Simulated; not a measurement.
# Li$_{3}$Sb: single-point calculation

- system: Li$_{3}$Sb (Fm-3m, 4 atoms in the cell)
- method: DFT PBE, scalar-relativistic, plane waves, PAW, no spin polarisation

The structure derives from an entry of the Crystallography Open Database.

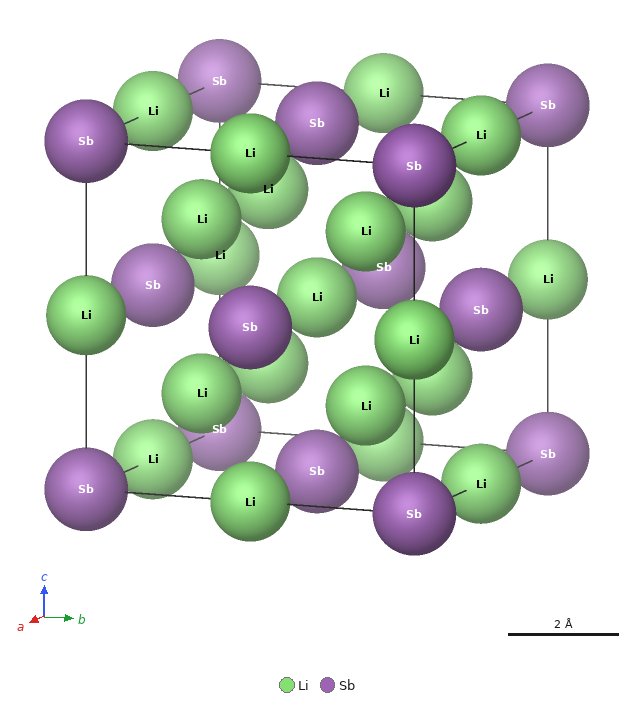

Figure 1. The structure (spheres-only view of the cell 4 times as large as that of the calculation, set on its symmetry axes, seen slightly off an axis).

### The input
```yaml
crystal:
  lattice:
    - [0.0, 3.2465800828, 3.2465800828]
    - [3.2465800828, 0.0, 3.2465800828]
    - [3.2465800828, 3.2465800828, 0.0]
  atoms:
    - { symbol: Li, position: [0.5, 0.5, 0.5] }
    - { symbol: Li, position: [0.25, 0.25, 0.25] }
    - { symbol: Li, position: [0.75, 0.75, 0.75] }
    - { symbol: Sb, position: [0.0, 0.0, 0.0] }
basis:
  ecutwfc: 520.0
kpoints:
  mp_grid: { grid: [8, 8, 8] }
hamiltonian:
  xc: pbe
  pseudopotentials: { kind: paw }
scf:
  occupations: { method: gaussian, width: 0.05 }
output:
  forces: true
  stress: true
  eigenvalues: true
  write_density: true
  write_potential: true
  elf: true
  volumetric_format: npy
```

Run as:
```bash
dft run input.yaml --threads 1 --pin off --max-ram 2048MiB --backend cpu --events-out ev --progress --plain --runs-dir out
```

### Output
```
Engine: dft, aarch64-unknown-linux-gnu
Pseudopotentials: kind: paw
Pseudopotential: Li, paw, valence charge 3, recommended cutoff 420 eV (normal), Li.paw
Pseudopotential: Sb, paw, valence charge 15, recommended cutoff 420 eV (normal), Sb.paw
Functional definition: PBE
  parameter kappa = 0.804
  parameter beta = 0.06672455060314922
  exchange = pbe_x(kappa = kappa, mu = beta*pi^2/3)
  correlation = pbe_c(beta = beta)
Crystal: 4 atoms, lattice volume = 68.440 Å³
Basis set: ecut = 520 eV, 1837 PW (Γ), exchange–correlation on 72×72×72 points (8 copies of the dense FFT grid, shifted against one another)
Bands: 16, of which v1, the nominal top of the filled ones, is band 12 counted from 1 (11 counted from 0)
Symmetry: 48 space group operations
Space group: Fm-3m (ITA 225), of the structure as read, at distance tolerance 4.1e-5 Å
k-points: 29 of 512
Non-local potential: Li, projectors of the file, l = 0: 3, l = 1: 2, l = 2: 1
Non-local potential: Sb, projectors of the file, l = 0: 2, l = 1: 2, l = 2: 2, l = 3: 2
PAW form: soft (Blöchl's): semilocal exchange-correlation on the pseudo side does not see the compensation charge
PAW one-centre angular grid: Li, 110 points (default); XC on 64 Gauss nodes
PAW one-centre angular grid: Sb, 590 points (default); XC on 64 Gauss nodes
Initial density: superposition of atomic densities (neutral atoms: chi_scale 0, normalization atom), corrected by the library's trained network
Initial wavefunctions: pseudopotential atomic-orbital guess
Functional: x = pbe(κ = 0.804, μ = 0.2195149727645171), c = pbe(β = 0.06672455060314922)
SCF iter   1: F=—  HF=-7101.123883 eV  |F-HF|=—  |Δ(HF+E_count)|=         —  Δρ=2.69e-3  dr2=1.12e-2  ethr=1.77e-3  ⟨swp⟩=6.1  Hψ=2400  notcnv=0
preconditioner: auto → none  [insulator: Δε(μ)=0.672 eV  Ē_g=7.513 eV  σ=0.050 eV  W_gap=1.00  n_scr=14 (ndim 8)  ℏωp=12.7 eV  f_vac=0.000  D(μ)=0.00/eV (n_scr^D=0)  ε∞_Penn≈3.9]
SCF iter   2: F=—  HF=-7101.118981 eV  |F-HF|=—  |Δ(HF+E_count)|=   4.90e-3  Δρ=8.62e-4  dr2=6.49e-4  ethr=4.66e-5  ⟨swp⟩=2.0  Hψ=906  notcnv=0
SCF iter   3: F=—  HF=-7101.118986 eV  |F-HF|=—  |Δ(HF+E_count)|=   4.84e-6  Δρ=2.65e-4  dr2=3.12e-5  ethr=2.70e-6  ⟨swp⟩=2.0  Hψ=575  notcnv=0
SCF iter   4: F=—  HF=-7101.119030 eV  |F-HF|=—  |Δ(HF+E_count)|=   4.41e-5  Δρ=1.88e-4  dr2=4.60e-5  ethr=1.30e-7  ⟨swp⟩=2.1  Hψ=727  notcnv=0
SCF iter   5: F=—  HF=-7101.119011 eV  |F-HF|=—  |Δ(HF+E_count)|=   1.96e-5  Δρ=6.63e-5  dr2=6.34e-6  ethr=1.30e-7  ⟨swp⟩=2.0  Hψ=721  notcnv=0
SCF iter   6: F=-7101.119008 eV  HF=-7101.119008 eV  |F-HF|=4.55e-8  |Δ(HF+E_count)|=   2.94e-6  Δρ=5.46e-6  dr2=3.91e-8  ethr=4.17e-10  ⟨swp⟩=7.2  Hψ=2837  notcnv=0
SCF 1 converged in 6 iterations: F = -7101.119008 eV  dr2 = 3.91e-8
  greatest PAW one-centre occupation: 1.000 electrons in one spin orbital (limit 2), on the Li atom at site 2 (counted from 0), in its partial waves of l = 0
```

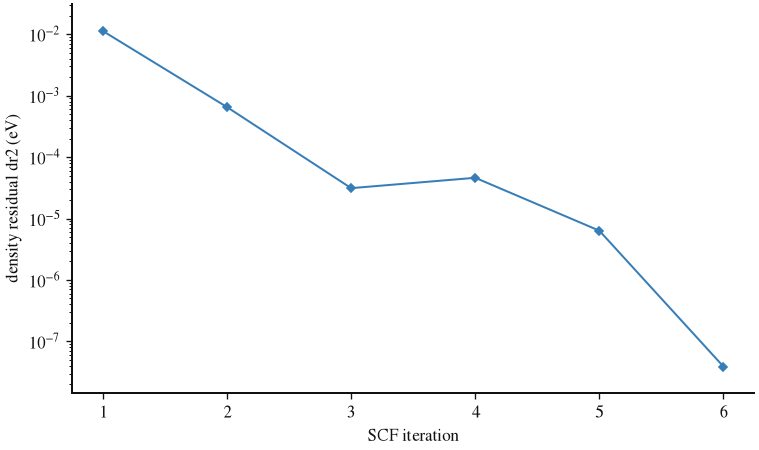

Figure 2. Convergence of the self-consistent field: density residual dr2 against the SCF iteration. The residual falls almost steadily, with no more than small rises.

```
SCF converged after 6 iterations
Free energy (F): -7101.119008 eV
Harris-Foulkes:  -7101.119008 eV  (|F-HF|=4.55e-8)
Internal energy: -7101.119008 eV  (E = F + TS)
E sigma→0 (E₀):  -7101.119008 eV
Fermi energy:    6.148483 eV
--- Per-component energies (eV) ---
  E_band       = -447.818407
  E_kinetic    = 274.838373
  E_local      = -2137.244416  (includes V_loc(G=0)·N_el)
  E_nonlocal   = 264.075492
  E_hartree    = 913.197616
  E_xc         = -171.683883
  E_vxc        = -139.311015  (∫ρ·V_xc dr)
  E_paw        = -4640.604397  (= ΣΔE_a)
  E_vpaw       = -536.582220  (= ΣTr[D̂ρ^β])
  E_aug_tail   = -0.000329  (compensation charges beyond the density's cutoff)
  E_ewald      = -1603.697464
  E_smearing   = -0.000000  (= −TS)
  E_closure    = 0.000000  (closes the sum)
  Σ components = -7101.119008   (vs F -7101.119008, Δ=0.00e0)
--- Forces (eV/Å), atoms counted from 1 ---
  atom   1  Li     0.00000000    -0.00000000    -0.00000000
  atom   2  Li     0.00000000    -0.00000000     0.00000000
  atom   3  Li     0.00000000     0.00000000     0.00000000
  atom   4  Sb    -0.00000000     0.00000000     0.00000000
  max |Σ_I F_I| component: 2.78e-17 eV/Å
--- Stress (GPa, compression-positive) ---
        0.891581       0.000000      -0.000000
       -0.000000       0.891581      -0.000000
       -0.000000       0.000000       0.891581
  P = ⅓ Tr σ = 0.8916 GPa (8.916 kbar)
--- Band table (eV; the first three rows and the last of 29) ---
  k-point 0: bands = ["-41.1031", "-40.2381", "-40.2285", "-22.1143", "-22.1143", "-22.1143", "-22.1020", "-22.1020", "-3.6077", "5.7838", "5.7838", "5.7838", "8.2372", "8.7666", "8.7666", "8.7666"]
  k-point 1: bands = ["-41.1030", "-40.2378", "-40.2288", "-22.1141", "-22.1141", "-22.1141", "-22.1020", "-22.1020", "-3.5242", "4.7720", "5.6364", "5.6364", "8.3960", "9.0198", "9.0198", "9.7036"]
  k-point 2: bands = ["-41.1029", "-40.2368", "-40.2299", "-22.1136", "-22.1136", "-22.1135", "-22.1019", "-22.1019", "-3.2999", "3.3394", "5.3716", "5.3716", "8.3117", "8.7677", "8.7677", "10.7288"]
  k-point 28: bands = ["-41.1025", "-40.2335", "-40.2335", "-22.1126", "-22.1126", "-22.1112", "-22.1023", "-22.1013", "-2.6119", "2.8676", "2.8676", "3.2229", "8.6936", "9.2453", "10.8805", "10.8805"]
```

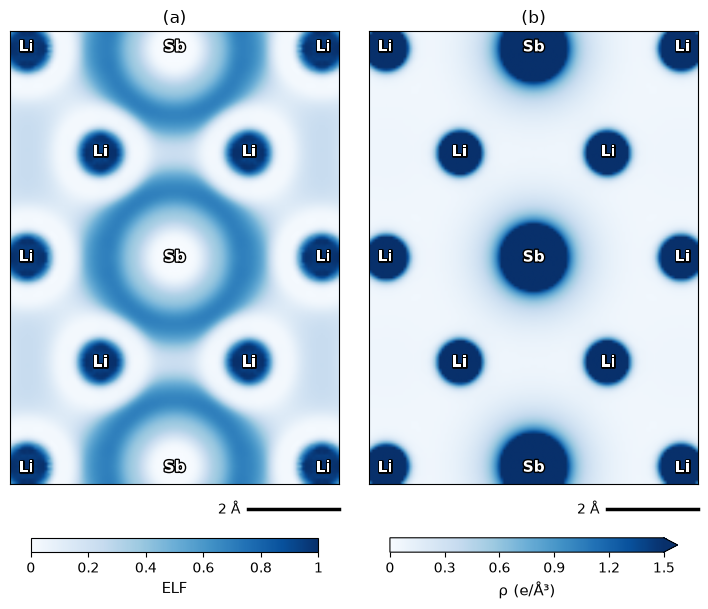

Figure 3. (a) ELF; (b) valence electron density on the (110) plane of the conventional cell. Atoms in the plane: Li and Sb. Li–Sb (2.81 Å): ρ is about 0.22 e/Å³ halfway; the ELF is about 0.70 at the midpoint. Li–Li (2.81 Å): ρ is about 0.05 e/Å³ halfway; the ELF is about 0.15 at the midpoint. Li–Sb (3.25 Å): ρ at the midpoint is about 0.14 e/Å³; the ELF is about 0.70 at the midpoint, which marks a largely ionic contact. Away from the nuclei the density in this plane falls to 0.05 e/Å³ at its lowest. The strong features right at Li lie inside the PAW spheres (semicore, d or f shells) and say nothing about bonding. The fields are those of the smooth PAW valence density.

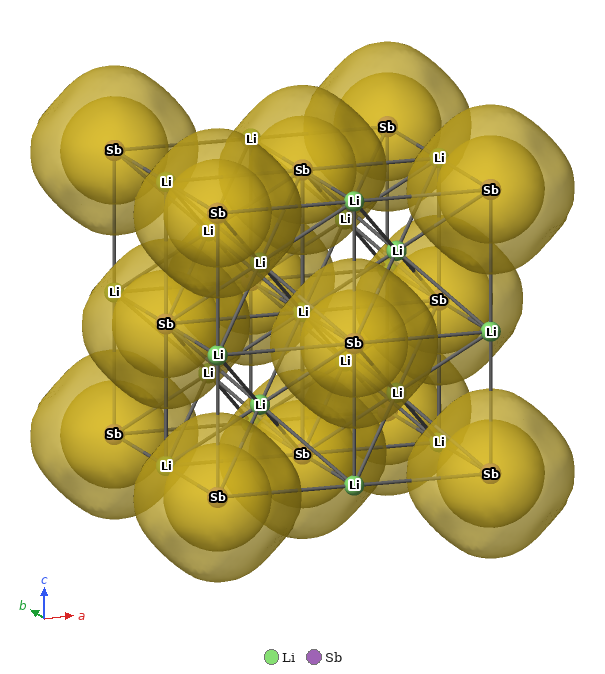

Figure 4. Isosurface of the electron localisation function at 0.55 (yellow), seen slightly off an axis. Only the valence region is drawn (cores and ρ < 0.01 e/Å³ removed). Sticks mark near contacts. The outline is the cell set on symmetry axes. Profiles from the grid: Li–Sb (2.81 Å): the ELF is about 0.70 at the midpoint. Li–Li (2.81 Å): the ELF is about 0.15 at the midpoint.

### Key numbers

```csv
quantity,value
outcome,converged
space group (tolerance 0.01 Å),Fm-3m (225)
electrons treated,24
free energy,−7101.1190 eV
Fermi energy,6.148 eV
gap on the k-point mesh,0.73 eV
pressure,0.89 GPa
largest force (length of the vector),under 0.001 eV/Å
hardware,"1 thread of Arm Neoverse N1, 98 GiB of memory available, shared host"
wall time,6.7 s
peak memory,0.35 GiB
```
